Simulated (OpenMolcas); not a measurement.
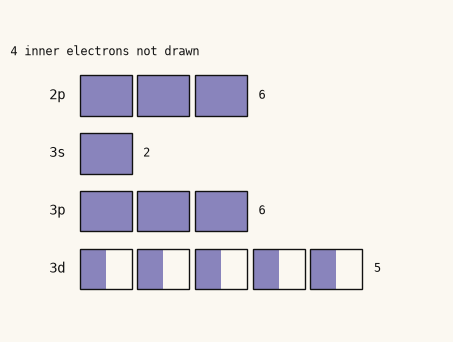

The outer shells of the leading configuration of the lowest level: a box for each of the 2l + 1 orbitals, shaded by the share of the shell that is filled, with the electron count at the right.

# Multiconfigurational calculation: Fe³⁺ (part 1 of 2)

System: Fe³⁺, among 6 point charges of −2.2 e at 1.71 Å, tetragonal octahedron (D4h), axial distortion 0.93, whose field is part of the energies.
Method: state-averaged CASSCF, active space 5 electrons in the shell 3d, basis ANO-RCC-VDZP, DKH2 scalar Hamiltonian, spin-orbit coupling by RASSI with atomic mean-field integrals (OpenMolcas).

## Key numbers

| quantity | value |
| --- | --- |
| outcome | converged |
| energy of the lowest spin-free term | −1282.05447 hartree |
| energy of the lowest spin-orbit level | −1282.05461 hartree |
| largest spread among components of a term | 0.0 cm⁻¹ |
| hardware | 1 CPU thread, shared host |
| wall time | 35 s |

## Remarks

Without dynamic correlation the splittings between terms come out too large, often by 20 to 50 %. Limits: point charges lack covalency, field too small at true ligand charges; small active space favours high spin, ground spin may be wrong.

## Input file
```
&GATEWAY
Coord
1

Fe 0.0 0.0 0.0
Basis=ANO-RCC-VDZP
Group=XYZ
NoMove
AngMom=0.0 0.0 0.0
AMFI
XField
3 Angstrom 0
1.710000 0.000000 0.000000 -2.200000
0.000000 1.710000 0.000000 -2.200000
0.000000 0.000000 1.590300 -2.200000
&SEWARD
&RASSCF
FileOrb=start.orb
Symmetry=1
Spin=6
nActEl=5 0 0
Inactive=3 6
Ras2=5 0
CIRoot=1 1 1
SDav=1
CIMx=300
Iter=120 100
PrWF=0.3
OrbListing=Nothing
MaxOrb=0
SupSym
1
10 4 5 6 7 8 11 12 13 14 15
0
>>> COPY $Project.JobIph JOB001
&RASSCF
FileOrb=start.orb
Symmetry=1
Spin=4
nActEl=5 0 0
Inactive=3 6
Ras2=5 0
CIRoot=24 24 1
SDav=24
CIMx=300
Iter=120 100
PrWF=0.3
OrbListing=Nothing
MaxOrb=0
SupSym
1
10 4 5 6 7 8 11 12 13 14 15
0
>>> COPY $Project.JobIph JOB002
&RASSCF
FileOrb=start.orb
Symmetry=1
Spin=2
nActEl=5 0 0
Inactive=3 6
Ras2=5 0
CIRoot=75 75 1
SDav=75
CIMx=300
Iter=120 100
PrWF=0.3
OrbListing=Nothing
MaxOrb=0
SupSym
1
10 4 5 6 7 8 11 12 13 14 15
0
>>> COPY $Project.JobIph JOB003
&RASSI
NrOfJobIphs=3 1 24 75
1
1 2 3 4 5 6 7 8 9 10 11 12 13 14 15 16 17 18 19 20 21 22 23 24
1 2 3 4 5 6 7 8 9 10 11 12 13 14 15 16 17 18 19 20 21 22 23 24 25 26 27
28 29 30 31 32 33 34 35 36 37 38 39 40 41 42 43 44 45 46 47 48 49 50 51
52 53 54 55 56 57 58 59 60 61 62 63 64 65 66 67 68 69 70 71 72 73 74 75
IphNames
JOB001
JOB002
JOB003
EJob
SpinOrbit
DIPRint=1.0
SOCoupling=1000.0
Subsets=2
Property=9
'ANGMOM' 1 'ANGMOM' 2 'ANGMOM' 3 'MLTPL  1' 1 'MLTPL  1' 2 'MLTPL  1' 3
'AMFI' 1 'AMFI' 2 'AMFI' 3
SOProperty=3
'ANGMOM' 1 'ANGMOM' 2 'ANGMOM' 3
```

The file start.orb holds starting orbitals from an earlier step. A driver script formed the levels outside the program, from RASSI's spin-orbit matrix and the active-space energies, averaged over the components of each term or state.

Command:
```bash
OMP_NUM_THREADS=1 MOLCAS_MEM=1689 MOLCAS_PROJECT=a pymolcas a.inp > a.log  # once for each step of the input, in one work folder
```

## Output (extracts)
```
--- SEWARD ---
Basis set label: FE.ANO-RCC...5S4P2D1F.

      Electronic valence basis set:
      ------------------
      Associated Effective Charge  26.000000 au
      Associated Actual Charge     26.000000 au
      Nuclear Model: Point charge

      Shell  nPrim  nBasis  Cartesian Spherical Contaminant
         s      21       5        X
         p      15       4        X
         d      10       2                 X
         f       6       1                 X
                  Relativistic Douglas-Kroll-Hess integrals:
                    - DKH order of Hamiltonian: 2
                    - DKH order of Properties : 0
                  Atomic mean-field integrals
--- RASSCF ---
Wave function specifications:
      -----------------------------

      Number of closed shell electrons          18
      Number of electrons in active shells       5
      Max number of holes in RAS1 space          0
      Max nr of electrons in RAS3 space          0
      Number of inactive orbitals                9
      Number of active orbitals                  5
      Number of secondary orbitals              20
      Spin quantum number                      2.5
      State symmetry                             1
Orbital specifications:
      -----------------------

      Symmetry species                           1   2
                                                ag  au
      Frozen orbitals                            0   0
      Inactive orbitals                          3   6
      Active orbitals                            5   0
      RAS1 orbitals                              0   0
      RAS2 orbitals                              5   0
      RAS3 orbitals                              0   0
      Secondary orbitals                         7  13
      Deleted orbitals                           0   0
      Number of basis functions                 15  19
      Number of CSFs                             1
      Number of root(s) required                 1
      Iter CI   SX   CI       RASSCF       Energy    max ROT     max BLB   max BLB  Level Ln srch  Step   QN
          iter iter root      energy       change     param      element    value   shift minimum  type update
 Nr of preliminary CI iterations:   1
      Total energies have been shifted. Add                -1000.00 au
        1   1    7    1  -281.80002777    0.00E+00  -2.15E-01*   6  12 2 -3.99E-01*  0.00   0.00    SX    NO
        2   1    7    1  -282.01287461   -2.13E-01*  1.01E-01*   5  11 2  2.82E-01*  0.00   0.00    SX    NO
        3   1    7    1  -282.03218419   -1.93E-02* -7.55E-02    6  12 2 -1.41E-01*  0.00   0.00    SX    NO
        4   1    7    1  -282.04426907   -1.21E-02*  5.32E-02    5  11 2  1.11E-01*  0.00   0.00    SX    NO
        5   1    6    1  -282.04813397   -3.86E-03* -2.12E-02    5  11 2 -7.95E-02*  0.00   0.56    LS   YES
        6   1    5    1  -282.05440798   -6.27E-03* -3.20E-03    5  12 1  5.04E-03*  0.00   1.10    QN   YES
        7   1    5    1  -282.05447164   -6.37E-05*  7.20E-05    5  11 2  8.60E-04*  0.00   0.99    QN   YES
        8   1    4    1  -282.05447194   -3.00E-07* -1.27E-05    5  11 2  9.78E-05   0.00   1.14    QN   YES
        9   1    3    1  -282.05447195   -4.71E-09   1.34E-07    6  12 2 -8.81E-07   0.00   1.00    QN   YES
      Convergence after  9 iterations
       10   1    3    1  -282.05447195    0.00E+00   1.34E-07    6  12 2 -1.23E-07   0.00   1.00    QN   YES
      Natural orbitals and occupation numbers for root  1
      sym 1:   1.000000   1.000000   1.000000   1.000000   1.000000
::    RASSCF root number  1 Total energy:  -1282.05447195
--- RASSCF ---
Wave function specifications:
      -----------------------------

      Number of closed shell electrons          18
      Number of electrons in active shells       5
      Max number of holes in RAS1 space          0
      Max nr of electrons in RAS3 space          0
      Number of inactive orbitals                9
      Number of active orbitals                  5
      Number of secondary orbitals              20
      Spin quantum number                      1.5
      State symmetry                             1
Orbital specifications:
      -----------------------

      Symmetry species                           1   2
                                                ag  au
      Frozen orbitals                            0   0
      Inactive orbitals                          3   6
      Active orbitals                            5   0
      RAS1 orbitals                              0   0
      RAS2 orbitals                              5   0
      RAS3 orbitals                              0   0
      Secondary orbitals                         7  13
      Deleted orbitals                           0   0
      Number of basis functions                 15  19
      Number of CSFs                            24
      Number of root(s) required                24
      Iter CI   SX   CI       RASSCF       Energy    max ROT     max BLB   max BLB  Level Ln srch  Step   QN
          iter iter root      energy       change     param      element    value   shift minimum  type update
 Nr of preliminary CI iterations:   1
      Total energies have been shifted. Add                -1000.00 au
        1   1    3    0  -281.83955491    0.00E+00   2.21E-02    8  15 1 -2.40E-02*  0.00   0.00    SX    NO
        2   1    6    0  -281.84059117   -1.04E-03* -1.28E-02    4  11 2 -3.00E-02*  0.00   0.00    SX    NO
        3   1    6    0  -281.84086692   -2.76E-04*  1.04E-02    4  11 2  1.92E-02*  0.00   0.00    SX    NO
        4   1    6    0  -281.84101114   -1.44E-04* -7.96E-03    4  11 2 -1.53E-02*  0.00   0.00    SX    NO
        5   1    6    0  -281.84110178   -9.06E-05*  3.40E-03    4  11 2  1.17E-02*  0.00   0.57    LS   YES
        6   1    4    0  -281.84122869   -1.27E-04*  4.20E-05    6  12 2  1.85E-04*  0.00   1.01    QN   YES
        7   1    3    0  -281.84122872   -2.48E-08* -3.06E-07    6  12 2  3.21E-06   0.00   1.01    QN   YES
        8   1    2    0  -281.84122872   -9.09E-13  -6.59E-08    6  12 2  2.94E-07   0.00   0.45    QN   YES
      Convergence after  8 iterations
        9   1    2    0  -281.84122872   -1.59E-12  -6.59E-08    6   9 2  1.97E-08   0.00   0.45    QN   YES
      Natural orbitals and occupation numbers for root  1
      sym 1:   1.097057   1.013781   0.165617   1.821598   0.901947
      Natural orbitals and occupation numbers for root  2
      sym 1:   1.013781   1.821598   0.165617   1.097057   0.901947
      Natural orbitals and occupation numbers for root  3
      sym 1:   1.893585   1.000000   1.000000   1.000000   0.106415
::    RASSCF root number  1 Total energy:  -1281.91529835
::    RASSCF root number  2 Total energy:  -1281.91529835
::    RASSCF root number  3 Total energy:  -1281.91021457
::    RASSCF root number  4 Total energy:  -1281.90240513
::    RASSCF root number  5 Total energy:  -1281.89157596
::    RASSCF root number  6 Total energy:  -1281.89157596
::    RASSCF root number  7 Total energy:  -1281.88810853
::    RASSCF root number  8 Total energy:  -1281.88687195
::    RASSCF root number  9 Total energy:  -1281.88526445
::    RASSCF root number 10 Total energy:  -1281.86221295
::    RASSCF root number 11 Total energy:  -1281.85547982
::    RASSCF root number 12 Total energy:  -1281.85547982
::    RASSCF root number 13 Total energy:  -1281.84752856
::    RASSCF root number 14 Total energy:  -1281.84362964
::    RASSCF root number 15 Total energy:  -1281.83868738
::    RASSCF root number 16 Total energy:  -1281.83253913
::    RASSCF root number 17 Total energy:  -1281.83253913
::    RASSCF root number 18 Total energy:  -1281.77463309
::    RASSCF root number 19 Total energy:  -1281.77328338
::    RASSCF root number 20 Total energy:  -1281.77328338
::    RASSCF root number 21 Total energy:  -1281.75887577
::    RASSCF root number 22 Total energy:  -1281.75887577
::    RASSCF root number 23 Total energy:  -1281.75744196
::    RASSCF root number 24 Total energy:  -1281.73838624
--- RASSCF ---
Wave function specifications:
      -----------------------------

      Number of closed shell electrons          18
      Number of electrons in active shells       5
      Max number of holes in RAS1 space          0
      Max nr of electrons in RAS3 space          0
      Number of inactive orbitals                9
      Number of active orbitals                  5
      Number of secondary orbitals              20
      Spin quantum number                      0.5
      State symmetry                             1
Orbital specifications:
      -----------------------

      Symmetry species                           1   2
                                                ag  au
      Frozen orbitals                            0   0
      Inactive orbitals                          3   6
      Active orbitals                            5   0
      RAS1 orbitals                              0   0
      RAS2 orbitals                              5   0
      RAS3 orbitals                              0   0
      Secondary orbitals                         7  13
      Deleted orbitals                           0   0
      Number of basis functions                 15  19
      Number of CSFs                            75
      Number of root(s) required                75
      Iter CI   SX   CI       RASSCF       Energy    max ROT     max BLB   max BLB  Level Ln srch  Step   QN
          iter iter root      energy       change     param      element    value   shift minimum  type update
 Nr of preliminary CI iterations:   1
      Total energies have been shifted. Add                -1000.00 au
        1   1    4    0  -281.71428900    0.00E+00  -1.17E-02    6  13 1 -1.45E-02*  0.00   0.00    SX    NO
        2   1    6    0  -281.71466499   -3.76E-04* -6.82E-03    5  10 2 -1.81E-02*  0.00   0.00    SX    NO
        3   1    6    0  -281.71476148   -9.65E-05* -5.61E-03    4  11 2  1.16E-02*  0.00   0.00    SX    NO
        4   1    6    0  -281.71481410   -5.26E-05* -4.29E-03    4  11 2 -9.28E-03*  0.00   0.00    SX    NO
        5   1    5    0  -281.71484660   -3.25E-05*  1.85E-03    4  11 2  7.13E-03*  0.00   0.56    LS   YES
        6   1    4    0  -281.71489384   -4.72E-05* -1.62E-05    6  12 2  5.61E-05   0.00   1.01    QN   YES
        7   1    3    0  -281.71489385   -3.49E-09  -2.85E-07    4   8 2  1.11E-06   0.00   1.01    QN   YES
      Convergence after  7 iterations
        8   1    3    0  -281.71489385   -3.41E-12  -2.85E-07    4  11 2 -1.77E-07   0.00   1.01    QN   YES
      Natural orbitals and occupation numbers for root  1
      sym 1:   1.835141   1.825713   0.078533   1.075901   0.184712
      Natural orbitals and occupation numbers for root  2
      sym 1:   1.075901   1.825713   0.078533   1.835141   0.184712
      Natural orbitals and occupation numbers for root  3
      sym 1:   0.283105   1.130333   0.085574   1.750494   1.750494
::    RASSCF root number  1 Total energy:  -1281.85951211
::    RASSCF root number  2 Total energy:  -1281.85951211
::    RASSCF root number  3 Total energy:  -1281.85324145
::    RASSCF root number  4 Total energy:  -1281.83941743
::    RASSCF root number  5 Total energy:  -1281.83692149
::    RASSCF root number  6 Total energy:  -1281.83692149
::    RASSCF root number  7 Total energy:  -1281.83369304
::    RASSCF root number  8 Total energy:  -1281.83248199
::    RASSCF root number  9 Total energy:  -1281.83248199
::    RASSCF root number 10 Total energy:  -1281.82906451
::    RASSCF root number 11 Total energy:  -1281.82785382
::    RASSCF root number 12 Total energy:  -1281.82360739
::    RASSCF root number 13 Total energy:  -1281.81502891
::    RASSCF root number 14 Total energy:  -1281.80419516
::    RASSCF root number 15 Total energy:  -1281.80419516
::    RASSCF root number 16 Total energy:  -1281.80060869
::    RASSCF root number 17 Total energy:  -1281.80058480
::    RASSCF root number 18 Total energy:  -1281.79942959
::    RASSCF root number 19 Total energy:  -1281.79939724
::    RASSCF root number 20 Total energy:  -1281.78606097
::    RASSCF root number 21 Total energy:  -1281.78606097
::    RASSCF root number 22 Total energy:  -1281.78418459
::    RASSCF root number 23 Total energy:  -1281.77524548
::    RASSCF root number 24 Total energy:  -1281.77524548
::    RASSCF root number 25 Total energy:  -1281.77205640
::    RASSCF root number 26 Total energy:  -1281.76823365
::    RASSCF root number 27 Total energy:  -1281.76420481
::    RASSCF root number 28 Total energy:  -1281.76044058
::    RASSCF root number 29 Total energy:  -1281.76044058
::    RASSCF root number 30 Total energy:  -1281.75785811
```

(Continued in part 2.)
